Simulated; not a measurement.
Field-gradient calculation of CsTlF₄ (part 1 of 2)

CsTlF₄ (24 atoms in the cell), computed with DFT, PBE, plane waves, PAW, no spin polarisation.

The structure derives from a Materials Project entry. Figures and captions count atoms from 1; the log counts them from 0 in places.

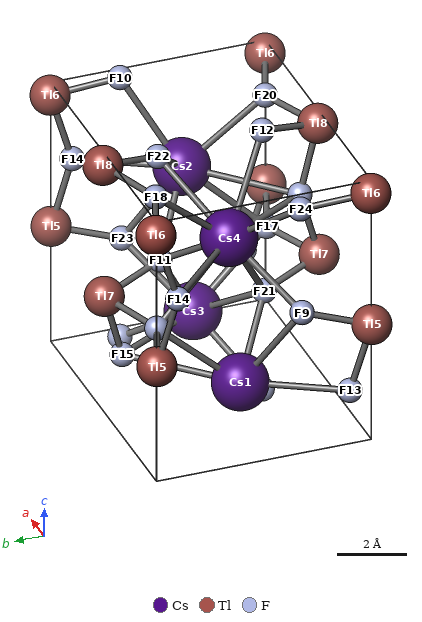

Figure 1. The input geometry (ball-and-stick view of the cell of the calculation, seen at an oblique angle; atoms are numbered from 1 in the order of the input). An atom can appear more than once, as a periodic image.

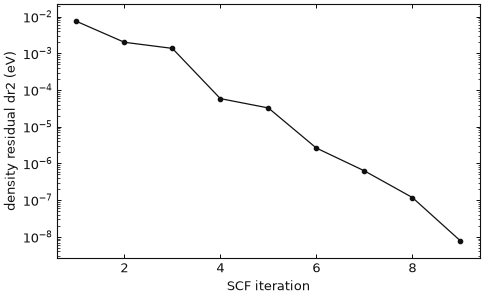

Figure 2. Convergence of the self-consistent field: density residual dr2 against the SCF iteration. The residual falls at every step.

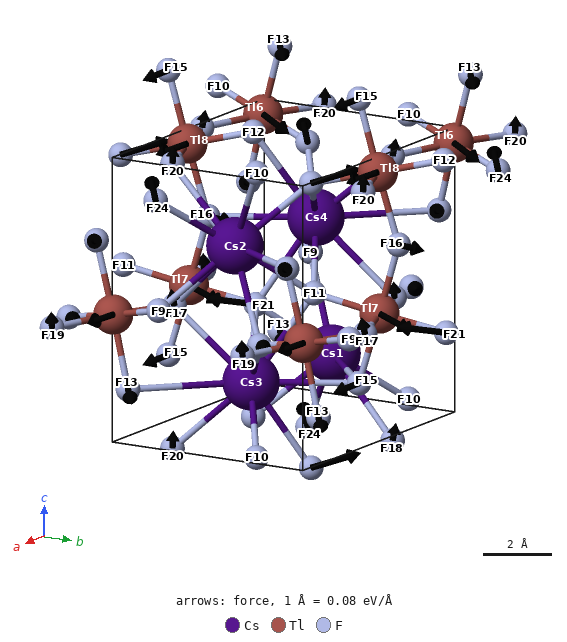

Figure 3. Forces on the atoms as black arrows (ball-and-stick view of the cell of the calculation, seen at an oblique angle; bonded neighbours outside the cell are drawn too; atoms are numbered from 1 in the order of the input). The largest act on F21, F22, F23, F24 (0.13 eV/Å); all 4 Tl atoms (0.09 eV/Å); F13, F14, F15, F16 (0.07 eV/Å); F17, F18, F19, F20 (0.04 eV/Å). The geometry is not a stationary point of this energy.

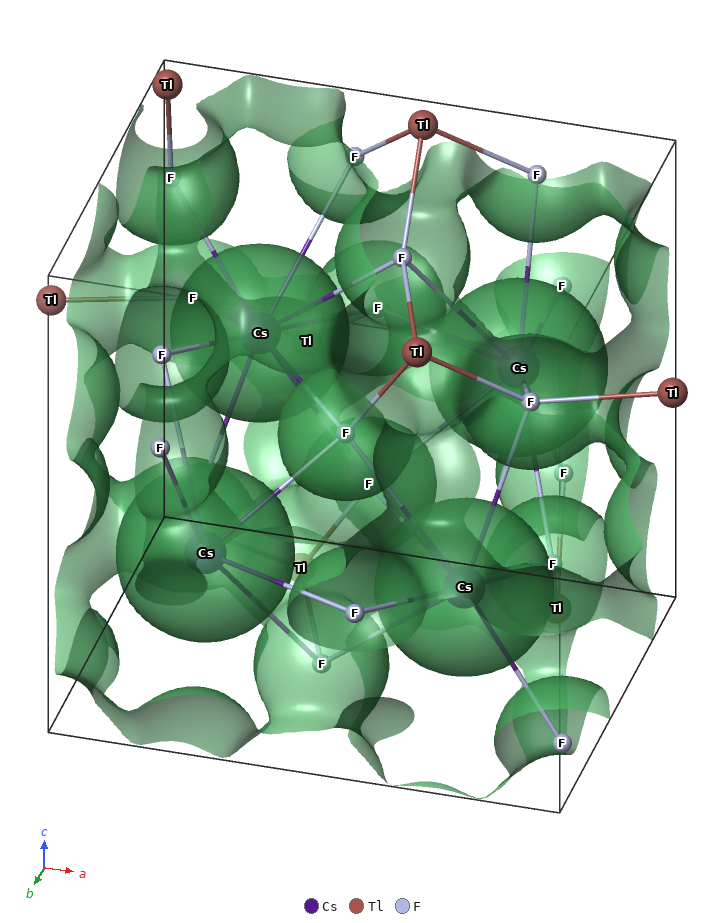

Figure 4. Isosurface of the valence pseudo-density at 0.15 e/Å³ (green), seen at an oblique angle. Sticks mark near contacts. The outline is the cell set on symmetry axes. At this value the density is joined into sheets; it holds about 90 % of the electrons treated as valence (semicore included). It is pinched off along the Cs–F (2.96 Å) and Cs–F (3.06 Å) contacts. On the grid the lowest density along these lines, outside the cores, is 0.65 e/Å³ (Tl–F, 2.09 Å), 0.11 e/Å³ (Cs–F, 2.96 Å), 0.42 e/Å³ (Tl–F, 2.27 Å) and 0.09 e/Å³ (Cs–F, 3.06 Å). In a PAW calculation such maps are meaningful between the atoms, not at the nuclei.

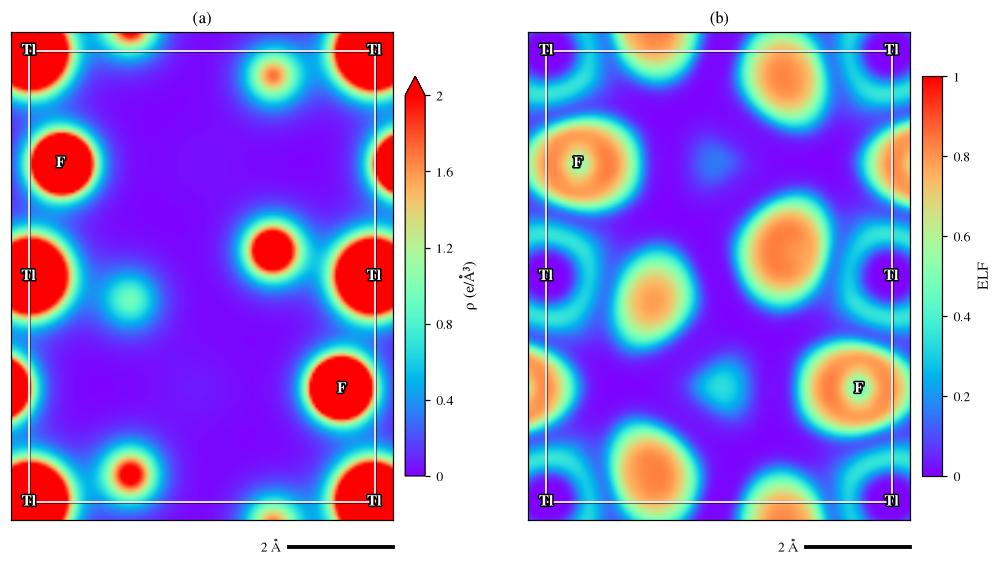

Figure 5. (a) valence electron density; (b) electron localisation function on the (100) plane of the conventional cell. Tl–F (2.27 Å): the density is about 0.45 e/Å³ at the midpoint; the ELF is about 0.15 at the midpoint. Away from the nuclei the density in this plane falls to 0.01 e/Å³ at its lowest.

The input and output of the run follow.

## Input
```yaml
crystal:
  lattice:
    - [8.56107, 0.0, 0.0]
    - [0.0, 6.680883, 0.0]
    - [0.0, 0.0, 8.726862]
  atoms:
    - { symbol: Cs, position: [0.196896, 0.51329, 0.198135] }
    - { symbol: Cs, position: [0.803104, 0.48671, 0.698135] }
    - { symbol: Cs, position: [0.696896, 0.48671, 0.198135] }
    - { symbol: Cs, position: [0.303104, 0.51329, 0.698135] }
    - { symbol: Tl, position: [0.994108, 0.000517, 0.446929] }
    - { symbol: Tl, position: [0.005892, 0.999483, 0.946929] }
    - { symbol: Tl, position: [0.494108, 0.999483, 0.446929] }
    - { symbol: Tl, position: [0.505892, 0.000517, 0.946929] }
    - { symbol: F, position: [0.06127, 0.29228, 0.503965] }
    - { symbol: F, position: [0.93873, 0.70772, 0.003965] }
    - { symbol: F, position: [0.56127, 0.70772, 0.503965] }
    - { symbol: F, position: [0.43873, 0.29228, 0.003965] }
    - { symbol: F, position: [0.013258, 0.093142, 0.197241] }
    - { symbol: F, position: [0.986742, 0.906858, 0.697241] }
    - { symbol: F, position: [0.513258, 0.906858, 0.197241] }
    - { symbol: F, position: [0.486742, 0.093142, 0.697241] }
    - { symbol: F, position: [0.743684, 0.121704, 0.439823] }
    - { symbol: F, position: [0.256316, 0.878296, 0.939823] }
    - { symbol: F, position: [0.243684, 0.878296, 0.439823] }
    - { symbol: F, position: [0.756316, 0.121704, 0.939823] }
    - { symbol: F, position: [0.420413, 0.291156, 0.393907] }
    - { symbol: F, position: [0.579587, 0.708844, 0.893907] }
    - { symbol: F, position: [0.920413, 0.708844, 0.393907] }
    - { symbol: F, position: [0.079587, 0.291156, 0.893907] }
kpoints:
  mp_grid: { grid: [3, 4, 3] }
scf:
  occupations: { method: gaussian, width: 0.001 }
hamiltonian:
  xc: pbe
  pseudopotentials: { kind: paw }
output:
  forces: true
  stress: true
  populations: true
  efg:
    quadrupole_moments_barn: { Cs: -0.00343 }
    contact_densities: true
  write_density: true
  write_potential: true
  elf: true
  volumetric_format: npy
```

Run as:
```bash
dft run input.yaml --threads 2 --pin off --max-ram 5120MiB --backend cpu --events-out ev --progress --plain --runs-dir out
```

## What the program printed
```
Cs, Tl: output.efg is read without spin–orbit coupling, which moves field gradients at and beside such atoms by some per cent and up to a factor of two; PAW files take it under magnetization.noncollinear and magnetization.spin_orbit
Engine: dft, x86_64-unknown-linux-gnu
Pseudopotentials: kind: paw
Pseudopotential: Cs, paw, valence charge 9, recommended cutoff 420 eV (normal), Cs.paw
Pseudopotential: Tl, paw, valence charge 13, recommended cutoff 420 eV (normal), Tl.paw
Pseudopotential: F, paw, valence charge 7, recommended cutoff 420 eV (normal), F.paw
Functional definition: PBE
  parameter kappa = 0.804
  parameter beta = 0.06672455060314922
  exchange = pbe_x(kappa = kappa, mu = beta*pi^2/3)
  correlation = pbe_c(beta = beta)
Crystal: 24 atoms, lattice volume = 499.137 Å³
Basis set: ecut = 420 eV, 9799 PW (Γ), exchange–correlation on 120×90×120 points (8 copies of the dense FFT grid, shifted against one another)
Bands: 124, of which v1, the nominal top of the filled ones, is band 100 counted from 1 (99 counted from 0)
Symmetry: 4 space group operations
Space group: Pca21 (ITA 29), of the structure as read, at distance tolerance 7.9e-5 Å
k-points: 12 of 36 (time reversal used)
Non-local potential: Cs, projectors of the file, l = 0: 3, l = 1: 2, l = 2: 2, l = 3: 2
Non-local potential: Tl, projectors of the file, l = 0: 2, l = 1: 2, l = 2: 2, l = 3: 1
Non-local potential: F, projectors of the file, l = 0: 2, l = 1: 2, l = 2: 1
PAW form: soft (Blöchl's): semilocal exchange-correlation on the pseudo side does not see the compensation charge
PAW one-centre angular grid: Cs, 194 points (default); XC on 64 Gauss nodes
PAW one-centre angular grid: Tl, 590 points (default); XC on 64 Gauss nodes
PAW one-centre angular grid: F, 110 points (default); XC on 64 Gauss nodes
Initial density: superposition of atomic densities (neutral atoms: chi_scale 0, normalization atom), corrected by the library's trained network
Initial wavefunctions: pseudopotential atomic-orbital guess
Functional: x = pbe(κ = 0.804, μ = 0.2195149727645171), c = pbe(β = 0.06672455060314922)
SCF iter   1: F=—  HF=-81401.814852 eV  |F-HF|=—  |Δ(HF+E_count)|=         —  Δρ=1.73e-3  dr2=7.51e-3  ethr=1.77e-3  ⟨swp⟩=6.0  Hψ=5761  notcnv=0  defer=107
preconditioner: auto → Resta (q_TF=auto, 2.343 Å⁻¹)  ε∞=3.4  [insulator: Δε(μ)=2.793 eV  Ē_g=15.211 eV  σ=0.001 eV  W_gap=1.00  n_scr=104 (ndim 8)  ℏωp=23.5 eV  f_vac=0.155  D(μ)=0.00/eV (n_scr^D=0)  ε∞_Penn≈3.4]
SCF iter   2: F=—  HF=-81401.821697 eV  |F-HF|=—  |Δ(HF+E_count)|=   6.85e-3  Δρ=9.61e-4  dr2=2.01e-3  ethr=3.75e-6  ⟨swp⟩=2.2  Hψ=2967  notcnv=0  defer=240
SCF iter   3: F=—  HF=-81401.822253 eV  |F-HF|=—  |Δ(HF+E_count)|=   5.56e-4  Δρ=5.99e-4  dr2=1.37e-3  ethr=1.01e-6  ⟨swp⟩=2.0  Hψ=2487  notcnv=0  defer=240
SCF iter   4: F=—  HF=-81401.822032 eV  |F-HF|=—  |Δ(HF+E_count)|=   2.21e-4  Δρ=1.15e-4  dr2=5.85e-5  ethr=6.83e-7  ⟨swp⟩=2.0  Hψ=1808  notcnv=0  defer=240
SCF iter   5: F=—  HF=-81401.821977 eV  |F-HF|=—  |Δ(HF+E_count)|=   5.50e-5  Δρ=9.18e-5  dr2=3.26e-5  ethr=2.93e-8  ⟨swp⟩=2.0  Hψ=2496  notcnv=0  defer=240
SCF iter   6: F=—  HF=-81401.821973 eV  |F-HF|=—  |Δ(HF+E_count)|=   4.02e-6  Δρ=2.08e-5  dr2=2.63e-6  ethr=1.63e-8  ⟨swp⟩=2.0  Hψ=2456  notcnv=0  defer=240
SCF iter   7: F=—  HF=-81401.821975 eV  |F-HF|=—  |Δ(HF+E_count)|=   1.53e-6  Δρ=1.39e-5  dr2=6.29e-7  ethr=1.32e-9  ⟨swp⟩=2.0  Hψ=2304  notcnv=0  defer=240
SCF iter   8: F=—  HF=-81401.821975 eV  |F-HF|=—  |Δ(HF+E_count)|=   3.25e-8  Δρ=5.87e-6  dr2=1.18e-7  ethr=3.15e-10  ⟨swp⟩=2.0  Hψ=2448  notcnv=0  defer=240
SCF iter   9: F=-81401.821975 eV  HF=-81401.821975 eV  |F-HF|=9.72e-9  |Δ(HF+E_count)|=   9.90e-9  Δρ=1.31e-6  dr2=7.79e-9  ethr=5.00e-11  ⟨swp⟩=16.0  Hψ=11209  notcnv=0
SCF 1 converged in 9 iterations: F = -81401.821975 eV  dr2 = 7.79e-9
  greatest PAW one-centre occupation: 0.977 electrons in one spin orbital (limit 2), on the Tl atom at site 6 (counted from 0), in its partial waves of l = 2
SCF converged after 9 iterations
Free energy (F): -81401.821975 eV
Harris-Foulkes:  -81401.821975 eV  (|F-HF|=9.72e-9)
Internal energy: -81401.821975 eV  (E = F + TS)
E sigma→0 (E₀):  -81401.821975 eV
Fermi energy:    2.869534 eV
--- Per-component energies (eV) ---
  E_band       = -1030.624276
  E_kinetic    = 5228.804542
  E_local      = -17514.141932  (includes V_loc(G=0)·N_el)
  E_nonlocal   = 2574.839040
  E_hartree    = 6834.684914
  E_xc         = -2873.756631
  E_vxc        = -2683.254699  (∫ρ·V_xc dr)
  E_paw        = -64180.579648  (= ΣΔE_a)
  E_vpaw       = -2306.271239  (= ΣTr[D̂ρ^β])
  E_aug_tail   = 0.032825  (compensation charges beyond the density's cutoff)
  E_ewald      = -11471.705085
  E_smearing   = -0.000000  (= −TS)
  E_closure    = 0.000000  (closes the sum)
  Σ components = -81401.821975   (vs F -81401.821975, Δ=0.00e0)
--- Forces (eV/Å), atoms counted from 1 ---
  atom   1  Cs    -0.02192385    -0.00791083    -0.00335428
  atom   2  Cs     0.02192385     0.00791083    -0.00335428
  atom   3  Cs    -0.02192385     0.00791083    -0.00335428
  atom   4  Cs     0.02192385    -0.00791083    -0.00335428
  atom   5  Tl    -0.01291892    -0.08172134    -0.03576759
  atom   6  Tl     0.01291892     0.08172134    -0.03576759
  atom   7  Tl    -0.01291892     0.08172134    -0.03576759
  atom   8  Tl     0.01291892    -0.08172134    -0.03576759
  atom   9  F     -0.00014448     0.01247993    -0.00752235
  atom  10  F      0.00014448    -0.01247993    -0.00752235
  atom  11  F     -0.00014448    -0.01247993    -0.00752235
  atom  12  F      0.00014448     0.01247993    -0.00752235
  atom  13  F      0.05020717     0.04250543    -0.02074261
  atom  14  F     -0.05020717    -0.04250543    -0.02074261
  atom  15  F      0.05020717    -0.04250543    -0.02074261
  atom  16  F     -0.05020717     0.04250543    -0.02074261
  atom  17  F      0.00970473    -0.00365528     0.04189124
  atom  18  F     -0.00970473     0.00365528     0.04189124
  atom  19  F      0.00970473     0.00365528     0.04189124
  atom  20  F     -0.00970473    -0.00365528     0.04189124
  atom  21  F      0.10131882    -0.07712574     0.02549317
  atom  22  F     -0.10131882     0.07712574     0.02549317
  atom  23  F      0.10131882     0.07712574     0.02549317
  atom  24  F     -0.10131882    -0.07712574     0.02549317
  max |Σ_I F_I| component: 9.71e-6 eV/Å
--- Stress (GPa, compression-positive) ---
        0.356909       0.000000       0.000000
        0.000000       0.028344       0.000000
        0.000000       0.000000       0.124683
  P = ⅓ Tr σ = 0.1700 GPa (1.700 kbar)
```

Time and hardware: the run behind this (24 atoms in its input) took 97 s (wall time) on 2 threads of Intel Xeon at 2.5 GHz (Skylake/Cascade Lake), with a peak memory of 1.3 GiB. The host was shared with other jobs. The program was a development build.
